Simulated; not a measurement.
**LiF (Fm-3m): V_Li, q = −1**

Wanted: the geometry of V_Li at charge −1 in LiF (Fm-3m), and the states that it brings. We take a cell of 54 host atoms with 1 Li taken out.

Main program and level: unnamed code; plane-wave PAW DFT, PBEsol; relaxation and single points of a defect supercell at fixed charge in a uniform background.

### 1. Set-up

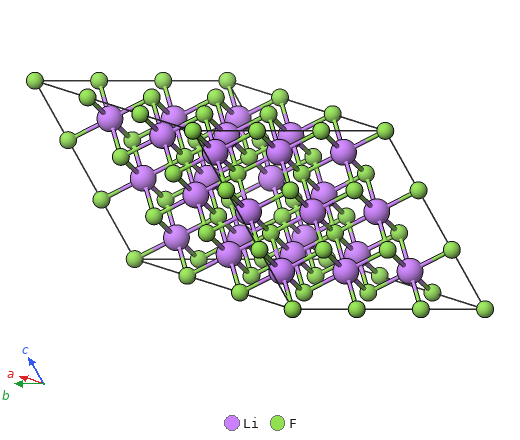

Start, viewed from a free direction; lithium purple, fluorine green. Bonds to atoms that aren't drawn are left out. Some periodic images of atoms are drawn too.

The cell holds 53 atoms: 26 Li and 27 F. Cell: a = 8.499 Å, b = 8.499 Å, c = 8.499 Å, α = 60.0°, β = 60.0°, γ = 60.0°. It derives from LiF (space group Fm-3m). Nearest the centre at fractional (0.667, 0.667, 0.333): F28 at 2.00 Å, F32 at 2.00 Å, F44 at 2.00 Å, F34 at 2.00 Å, F46 at 2.00 Å, F50 at 2.00 Å, Li13 at 2.83 Å, Li9 at 2.83 Å. The cell carries charge −1.

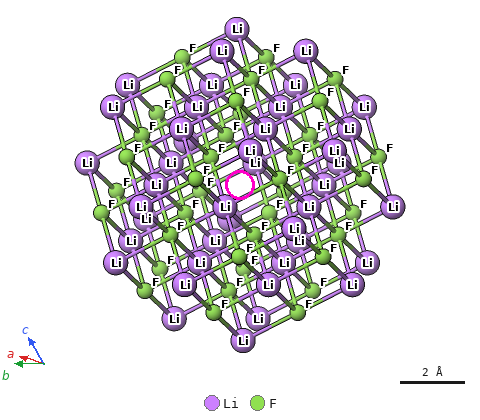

The atoms within 5 Å of the centre. A ring marks the centre wherever it is empty.

Known beforehand: the electronic dielectric constant, 2.09, and the static one, 9.46, from a response run on this crystal (DFPT, PBEsol) at that run's own cell.

The cell's shortest repeat is 8.5 Å.

### 2. Relaxing the atoms, PBEsol

Random displacements of about 0.05 Å break the site symmetry at the start, so that the relaxation can reach a distorted minimum if there is one. Forces are taken at one point at (¼, ¼, ¼). The cell holds 1 electron more than the neutral one, with a uniform background that keeps it neutral on the whole.

qm1.relax/input.yaml

```yaml
crystal:
  lattice:
    - [0.0, 6.00988155, 6.00988155]
    - [6.00988155, 0.0, 6.00988155]
    - [6.00988155, 6.00988155, 0.0]
  atoms:
    - { symbol: Li, position: [0.0, 0.0, 0.0] }
    - { symbol: F, position: [0.16666667, 0.16666667, 0.16666667] }
    - { symbol: Li, position: [0.0, 0.0, 0.33333333] }
    - { symbol: F, position: [0.16666667, 0.16666667, 0.5] }
    - { symbol: Li, position: [0.0, 0.0, 0.66666667] }
    - { symbol: F, position: [0.16666667, 0.16666667, 0.83333333] }
    - { symbol: Li, position: [0.0, 0.33333333, 0.0] }
    - { symbol: F, position: [0.16666667, 0.5, 0.16666667] }
    - { symbol: Li, position: [0.0, 0.33333333, 0.33333333] }
    - { symbol: F, position: [0.16666667, 0.5, 0.5] }
    - { symbol: Li, position: [0.0, 0.33333333, 0.66666667] }
    - { symbol: F, position: [0.16666667, 0.5, 0.83333333] }
    - { symbol: Li, position: [0.0, 0.66666667, 0.0] }
    - { symbol: F, position: [0.16666667, 0.83333333, 0.16666667] }
    - { symbol: Li, position: [0.0, 0.66666667, 0.33333333] }
    - { symbol: F, position: [0.16666667, 0.83333333, 0.5] }
    - { symbol: Li, position: [0.0, 0.66666667, 0.66666667] }
    - { symbol: F, position: [0.16666667, 0.83333333, 0.83333333] }
    - { symbol: Li, position: [0.33333333, 0.0, 0.0] }
    - { symbol: F, position: [0.5, 0.16666667, 0.16666667] }
    - { symbol: Li, position: [0.33333333, 0.0, 0.33333333] }
    - { symbol: F, position: [0.5, 0.16666667, 0.5] }
    - { symbol: Li, position: [0.33333333, 0.0, 0.66666667] }
    - { symbol: F, position: [0.5, 0.16666667, 0.83333333] }
    - { symbol: Li, position: [0.33333333, 0.33333333, 0.0] }
    - { symbol: F, position: [0.5, 0.5, 0.16666667] }
    - { symbol: Li, position: [0.33333333, 0.33333333, 0.33333333] }
    - { symbol: F, position: [0.5, 0.5, 0.5] }
    - { symbol: Li, position: [0.33333333, 0.33333333, 0.66666667] }
    - { symbol: F, position: [0.5, 0.5, 0.83333333] }
    - { symbol: Li, position: [0.33333333, 0.66666667, 0.0] }
    - { symbol: F, position: [0.5, 0.83333333, 0.16666667] }
    - { symbol: Li, position: [0.33333333, 0.66666667, 0.33333333] }
    - { symbol: F, position: [0.5, 0.83333333, 0.5] }
    - { symbol: Li, position: [0.33333333, 0.66666667, 0.66666667] }
    - { symbol: F, position: [0.5, 0.83333333, 0.83333333] }
    - { symbol: Li, position: [0.66666667, 0.0, 0.0] }
    - { symbol: F, position: [0.83333333, 0.16666667, 0.16666667] }
    - { symbol: Li, position: [0.66666667, 0.0, 0.33333333] }
    - { symbol: F, position: [0.83333333, 0.16666667, 0.5] }
    - { symbol: Li, position: [0.66666667, 0.0, 0.66666667] }
    - { symbol: F, position: [0.83333333, 0.16666667, 0.83333333] }
    - { symbol: Li, position: [0.66666667, 0.33333333, 0.0] }
    - { symbol: F, position: [0.83333333, 0.5, 0.16666667] }
    - { symbol: Li, position: [0.66666667, 0.33333333, 0.33333333] }
    - { symbol: F, position: [0.83333333, 0.5, 0.5] }
    - { symbol: Li, position: [0.66666667, 0.33333333, 0.66666667] }
    - { symbol: F, position: [0.83333333, 0.5, 0.83333333] }
    - { symbol: Li, position: [0.66666667, 0.66666667, 0.0] }
    - { symbol: F, position: [0.83333333, 0.83333333, 0.16666667] }
    - { symbol: F, position: [0.83333333, 0.83333333, 0.5] }
    - { symbol: Li, position: [0.66666667, 0.66666667, 0.66666667] }
    - { symbol: F, position: [0.83333333, 0.83333333, 0.83333333] }
  host:
    repeats: [3, 3, 3]
    atoms:
      - { symbol: Li, position: [0.0, 0.0, 0.0] }
      - { symbol: F, position: [0.5, 0.5, 0.5] }
total_charge: -1
basis:
  ecutwfc: 420
  xc_grid: 2
hamiltonian:
  xc: pbesol
  pseudopotentials: { kind: paw, paw: { folder: soft_1 }, xc_functional: pbe }
kpoints:
  mp_grid: { grid: [1, 1, 1], shift: [0.25, 0.25, 0.25] }
scf:
  occupations: { method: fixed }
  max_iter: 80
output:
  forces: true
  charged_corrections:
    epsilon: 2.09
    static_epsilon: 9.46
    defect_position: [0.666667, 0.666667, 0.333333]
relax:
  f_tol: 0.02
  max_steps: 80
  random_displacement: { amplitude: 0.05, seed: 2249 }
checkpoint:
  write: "../qm1.relax.run"
  compress: false
  write_wavefunctions: true
  write_every: 100000
```

Started as:

```console
$ dft run input.yaml --threads 4 --pin off --max-ram 7536MiB --backend cpu --events-out ev --progress --plain --runs-dir out
```

Numbers of over 12 decimals in the logs are rounded to 6 here.

What it wrote:

```text
[... repeated set-up lines and file paths are left out, and long positions are rounded to six places ...]
Engine: dft, aarch64-unknown-linux-gnu
Pseudopotentials: kind: paw
Pseudopotential: Li, paw, valence charge 3, recommended cutoff 420 eV (normal), soft_1/Li.paw
Pseudopotential: F, paw, valence charge 7, recommended cutoff 420 eV (normal), soft_1/F.paw
Functional definition: PBEsol
  exchange = pbesol_x
  correlation = pbesol_c
Crystal: 53 atoms, lattice volume = 434.138 Å³
Basis set: ecut = 420 eV, 8441 PW (Γ), exchange–correlation on 120×120×120 points (8 copies of the dense FFT grid, shifted against one another)
Bands: 187, of which v1, the nominal top of the filled ones, is band 134 counted from 1 (133 counted from 0)
Symmetry: 1 space group operations
k-points: 1
Non-local potential: Li, projectors of the file, l = 0: 3, l = 1: 2, l = 2: 1
Non-local potential: F, projectors of the file, l = 0: 2, l = 1: 2, l = 2: 1
PAW form: soft (Blöchl's): semilocal exchange-correlation on the pseudo side does not see the compensation charge
PAW frozen core: F, regenerated for the run's functional, and the local potential with it (the file was generated under x = pbe(κ = 0.804, μ = 0.219515), c = pbe(β = 0.066725))
PAW one-centre angular grid: Li, 110 points (default); XC on 64 Gauss nodes
PAW one-centre angular grid: F, 110 points (default); XC on 64 Gauss nodes
Initial density: superposition of atomic densities (chi_scale 0.1, normalization cell, long waves kept (reshape's long-wave potential 0.23 eV rms))
Initial wavefunctions: pseudopotential atomic-orbital guess
Functional: x = pbesol(κ = 0.804, μ = 0.123457), c = pbesol(β = 0.046)
SCF iter   1: F=—  HF=-26964.170047 eV  |F-HF|=—  |Δ(HF+E_count)|=         —  Δρ=6.51e-2  dr2=1.11e1  ethr=3.10e-3  ⟨swp⟩=5.0  Hψ=597  notcnv=0  defer=44
preconditioner: auto → Resta (q_TF=auto, 2.518 Å⁻¹)  ε∞=2.8  [insulator: Δε(μ)=7.180 eV  Ē_g=19.532 eV  n_scr=112 (ndim 8)  ℏωp=26.2 eV  f_vac=0.000  ε∞_Penn≈2.8]
SCF iter   2: F=—  HF=-26964.665455 eV  |F-HF|=—  |Δ(HF+E_count)|=   4.95e-1  Δρ=3.27e-2  dr2=2.67e0  ethr=3.10e-3  ⟨swp⟩=2.0  Hψ=261  notcnv=0  defer=44
SCF iter   3: F=—  HF=-26965.268098 eV  |F-HF|=—  |Δ(HF+E_count)|=   6.03e-1  Δρ=1.32e-2  dr2=5.31e-1  ethr=9.98e-4  ⟨swp⟩=3.0  Hψ=232  notcnv=0  defer=51
SCF iter   4: F=—  HF=-26965.346461 eV  |F-HF|=—  |Δ(HF+E_count)|=   7.84e-2  Δρ=1.97e-3  dr2=8.83e-3  ethr=1.98e-4  ⟨swp⟩=2.0  Hψ=226  notcnv=0  defer=51
SCF iter   5: F=—  HF=-26965.358283 eV  |F-HF|=—  |Δ(HF+E_count)|=   1.18e-2  Δρ=1.54e-3  dr2=5.74e-3  ethr=3.29e-6  ⟨swp⟩=2.0  Hψ=296  notcnv=0  defer=51
SCF iter   6: F=—  HF=-26965.357181 eV  |F-HF|=—  |Δ(HF+E_count)|=   1.10e-3  Δρ=1.53e-4  dr2=8.04e-5  ethr=2.14e-6  ⟨swp⟩=2.0  Hψ=284  notcnv=0  defer=51
SCF iter   7: F=—  HF=-26965.357319 eV  |F-HF|=—  |Δ(HF+E_count)|=   1.38e-4  Δρ=3.65e-5  dr2=7.29e-6  ethr=3.73e-9  ⟨swp⟩=4.0  Hψ=546  notcnv=0
SCF iter   8: F=-26965.357328 eV  HF=-26965.357329 eV  |F-HF|=1.29e-6  |Δ(HF+E_count)|=   1.05e-5  Δρ=3.01e-5  dr2=2.31e-6  ethr=2.72e-9  ⟨swp⟩=2.0  Hψ=515  notcnv=0
SCF 1 converged in 8 iterations: F = -26965.357328 eV  dr2 = 2.31e-6
  greatest PAW one-centre occupation: 1.000 electrons in one spin orbital (limit 2), on the Li atom at site 24 (counted from 0), in its partial waves of l = 0
relax step   1: F+E_penalty+E_count = -26965.35732788 eV  Δ(F+E_penalty+E_count) = +0.000e0 eV  max|allowed force component| = 1.045e0 eV/Å  Δτ_max = 0.0000 Å  (8 SCF iters, dr2 threshold 1.00e-5 eV, accepted)
[... the SCF cycles and remarks between the steps are left out from here to the last step ...]
relax step   2: F+E_penalty+E_count = -26965.93652227 eV  Δ(F+E_penalty+E_count) = -5.792e-1 eV  max|allowed force component| = 3.895e-1 eV/Å  Δτ_max = 0.0893 Å  (5 SCF iters, dr2 threshold 6.82e-5 eV, accepted)
relax step   3: F+E_penalty+E_count = -26966.17846842 eV  Δ(F+E_penalty+E_count) = -2.419e-1 eV  max|allowed force component| = 3.572e-2 eV/Å  Δτ_max = 0.0954 Å  (6 SCF iters, dr2 threshold 9.48e-6 eV, accepted)
SCF iter   1: F=—  HF=-26966.179857 eV  |F-HF|=—  |Δ(HF+E_count)|=         —  Δρ=8.73e-4  dr2=1.40e-3  ethr=6.30e-6  ⟨swp⟩=5.0  Hψ=345  notcnv=0  defer=51
SCF iter   2: F=—  HF=-26966.180270 eV  |F-HF|=—  |Δ(HF+E_count)|=   4.14e-4  Δρ=4.61e-4  dr2=4.38e-4  ethr=5.22e-7  ⟨swp⟩=1.0  Hψ=195  notcnv=0  defer=51
SCF iter   3: F=—  HF=-26966.180437 eV  |F-HF|=—  |Δ(HF+E_count)|=   1.66e-4  Δρ=1.19e-4  dr2=3.70e-5  ethr=1.64e-7  ⟨swp⟩=3.0  Hψ=325  notcnv=0  defer=44
SCF iter   4: F=—  HF=-26966.180805 eV  |F-HF|=—  |Δ(HF+E_count)|=   3.68e-4  Δρ=2.83e-5  dr2=1.63e-6  ethr=1.38e-8  ⟨swp⟩=2.0  Hψ=251  notcnv=0  defer=44
SCF iter   5: F=-26966.180806 eV  HF=-26966.180806 eV  |F-HF|=2.39e-8  |Δ(HF+E_count)|=   1.32e-6  Δρ=4.63e-6  dr2=6.36e-8  ethr=3.73e-11  ⟨swp⟩=3.0  Hψ=595  notcnv=0
SCF 4 converged in 5 iterations: F = -26966.180806 eV  dr2 = 6.36e-8
relax step   4: F+E_penalty+E_count = -26966.18080588 eV  Δ(F+E_penalty+E_count) = -2.337e-3 eV  max|allowed force component| = 1.531e-3 eV/Å  Δτ_max = 0.0084 Å  (5 SCF iters, accepted)
NSCF: frozen V_eff on 1 k-points
the search or the solves at the SCF's close seem to have found levels that the self-consistency loop had missed (the run counts 1). By its estimate they hold under 1e-12 electrons; where the run keeps them, the occupations were computed again with them
SCF converged after 5 iterations
Free energy (F): -26966.180806 eV
Harris-Foulkes:  -26966.180806 eV  (|F-HF|=2.39e-8)
Internal energy: -26966.180806 eV  (E = F + TS)
E sigma→0 (E₀):  -26966.180806 eV
Fermi energy:    0.956844 eV
--- Per-component energies (eV) ---
  E_band       = -3103.228166
  E_kinetic    = 5816.716037
  E_local      = -17635.817117  (includes V_loc(G=0)·N_el)
  E_nonlocal   = 1862.495869
  E_hartree    = 6121.770707
  E_xc         = -2315.442496
  E_vxc        = -2991.212362  (∫ρ·V_xc dr)
  E_paw        = -5943.801293  (= ΣΔE_a)
  E_vpaw       = -2398.963621  (= ΣTr[D̂ρ^β])
  E_aug_tail   = 0.026087  (compensation charges beyond the density's cutoff)
  E_ewald      = -14873.274552
  E_core_change = 1.145952  (= ΣΔE_core)
  E_smearing   = -0.000000  (= −TS)
  E_closure    = 0.000000  (closes the sum)
  E_deformation_potential = -15.405512  (in the stress; not in F)
  Σ components = -26966.180806   (vs F -26966.180806, Δ=0.00e0)
--- Forces (eV/Å), atoms counted from 1 ---
  atom   1  Li    -0.00003500     0.00041421     0.00103574
  atom   2  F      0.00045727     0.00022321     0.00020744
  [... 25 atoms left out ...]
  atom  28  F     -0.00015636    -0.00101127    -0.00006389
  [... 3 atoms left out ...]
  atom  32  F      0.00013629    -0.00044575    -0.00114065
  [... 1 atom left out ...]
  atom  34  F      0.00074906    -0.00013911     0.00122265
  atom  35  Li     0.00104888     0.00061309    -0.00060711
  [... 8 atoms left out ...]
  atom  44  F     -0.00005801    -0.00027609    -0.00039569
  atom  45  Li    -0.00033906     0.00041599    -0.00011409
  atom  46  F     -0.00034582     0.00083699     0.00117910
  atom  47  Li     0.00031698    -0.00001135    -0.00076765
  [... 2 atoms left out ...]
  atom  50  F     -0.00023207    -0.00010744    -0.00015060
  [... 1 atom left out ...]
  atom  52  Li    -0.00030927    -0.00043021    -0.00003269
  [... 1 atom left out ...]
  max |Σ_I F_I| component: 1.16e-4 eV/Å
--- Charged-cell corrections in eV (Makov–Payne, q = -1.000 e, ε = 9.460) ---
  F (periodic)     = -26966.180806  (uncorrected; the corrections below are reported, never added to it)
  E_corr1          = +0.290309  (monopole, q²α_M/2εL)
  F Makov-Payne    = -26965.890497  (F + E_corr1; no measured alignment; for a localised charge, not one spread in a band: unchecked)
  no potential alignment in this run, which stands beside a crystal: run the host's input off dft write-host-input, and read the two finished runs by dft place-levels (neither reads a slab, a wire or a sheet, whose cell leaves a vacuum)
--- Band table (eV) ---
  k-point 0: bands = ["-39.4841", "-39.4774", "-39.4602", "-39.4589", [... 179 left out ...] "18.2633", "18.2635", "18.3754", "18.6577"]
--- Relaxed structure (4 steps of the walk, 4 accepted, 0 SCFs on fresh bases) ---
  F+E_penalty+E_count = -26966.18080588 eV   max|allowed force component| = 1.531e-3 eV/Å
  atoms:
    - { symbol: Li, position: [-0.000236, -0.000859, 0.000518] }
    - { symbol: F, position: [0.166777, 0.166093, 0.166750] }
    [... 25 atoms left out ...]
    - { symbol: F, position: [0.491128, 0.490445, 0.509108] }
    [... 3 atoms left out ...]
    - { symbol: F, position: [0.491145, 0.841706, 0.157849] }
    [... 1 atom left out ...]
    - { symbol: F, position: [0.491173, 0.841742, 0.509188] }
    - { symbol: Li, position: [0.342818, 0.666100, 0.657447] }
    [... 8 atoms left out ...]
    - { symbol: F, position: [0.842392, 0.490461, 0.157849] }
    - { symbol: Li, position: [0.666792, 0.342275, 0.333538] }
    - { symbol: F, position: [0.842411, 0.490522, 0.509183] }
    - { symbol: Li, position: [0.666809, 0.342113, 0.657501] }
    [... 2 atoms left out ...]
    - { symbol: F, position: [0.842443, 0.841779, 0.157931] }
    [... 1 atom left out ...]
    - { symbol: Li, position: [0.666744, 0.666093, 0.657414] }
    [... 1 atom left out ...]
```

Elapsed: 24 s, on 4 threads of Arm Neoverse V1, shared host; peak memory 0.78 GiB; 68 s of CPU time.

Step by step:

```tsv
step	energy less that of the first step (eV)	largest force component (eV/Å)
1	0.0000	1.0448
2	-0.5792	0.3895
3	-0.8211	0.0357
4	-0.8235	0.0015
```

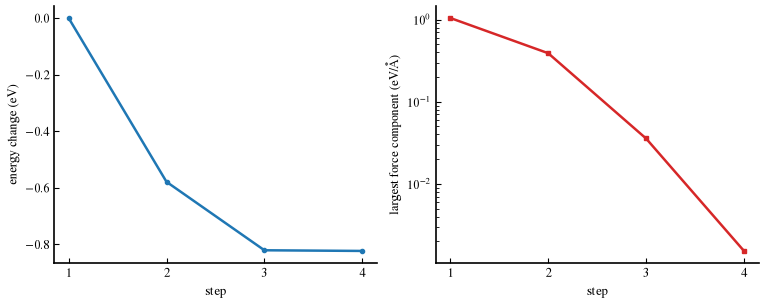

Energy and largest force along the relaxation.

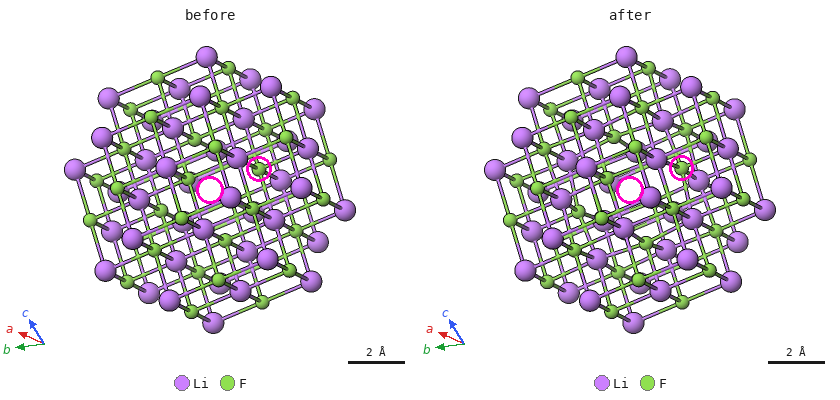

Before and after: the atoms that start within 5 Å of the centre. F28, which moves most, is ringed if it is among them. A ring with no atom in it marks the empty centre.

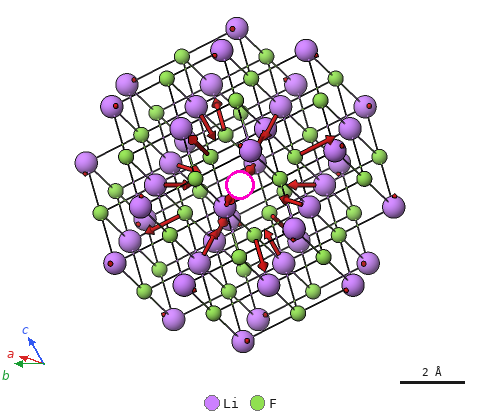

Displacements in the relaxation from the typed sites near the centre, exaggerated, the mean shift taken out; the longest in the cell stands for 0.11 Å. A ring marks the centre wherever it is empty.

The atoms that moved most (Å, from the sites as typed, ahead of the random displacement, the mean shift of all atoms taken out):

```tsv
atom	dx	dy	dz	length
F28	0.000	0.000	-0.108	0.108
F50	0.000	0.001	0.108	0.108
F44	-0.108	0.000	0.000	0.108
F46	0.000	0.108	0.000	0.108
F34	0.108	0.000	0.000	0.108
F32	0.000	-0.108	0.000	0.108
Li45	0.057	0.000	0.057	0.081
Li49	0.057	0.057	0.000	0.081
```

The largest force component ends at 0.0015 eV/Å, within the tolerance of 0.02 eV/Å. The energy fell by 0.82 eV, counted from the randomly displaced start.

The atoms nearest to the centre after the run:

```tsv
atom	distance (Å)
F50	2.109
F34	2.109
F32	2.110
F46	2.113
F44	2.114
F28	2.114
Li39	2.749
Li37	2.750
Li21	2.751
Li15	2.752
Li52	2.752
Li49	2.753
Li13	2.753
Li35	2.754
Li33	2.754
Li45	2.756
```

(Continued in part 2 of 2.)

[Logs are printed without paths, hosts, clocks, repeated set-up lines and the standing remarks that a program may print on its own settings, such as how far it seeks lower states.]

[Hosts, paths, dates, database ids (printed as entryN), source tags and the programs' standing remarks are cut or masked in the printed files.]

[A defect's name tells the site on which it was built; relaxed atoms can leave that site.]

[For some hosts the program warned that the k-mesh of the response run may be too coarse for force constants and the static dielectric constant; such warnings are not shown here.]
